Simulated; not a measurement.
# AlP: thermal expansion from first principles

AlP, cubic, space group F4̄3m (No. 216), a = 5.434 Å. Computed with LDA phonons from the program in the quasi-harmonic approximation.

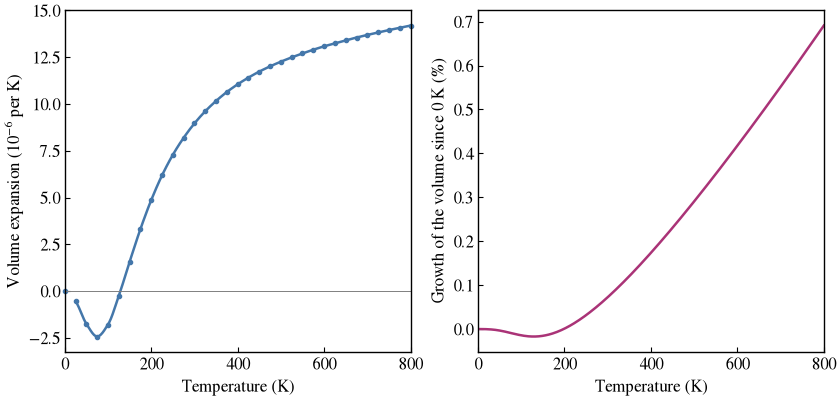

At 300 K the volume grows by 9.0 × 10⁻⁶ per kelvin, which is 3.0 × 10⁻⁶ for a length. Below about 130 K the coefficient is negative: there the crystal contracts as it warms. From 0 to 800 K the volume grows by 0.69 % in all. These are quasi-harmonic values: phonons at several volumes, no other anharmonic effects.

Measured cost: 28 s on 4 threads of Arm Neoverse V2, shared host (DFPT phonons, LDA, AlP, 2 atoms, k-mesh 8×8×8, cutoff 420 eV, q-mesh 4×4×4).
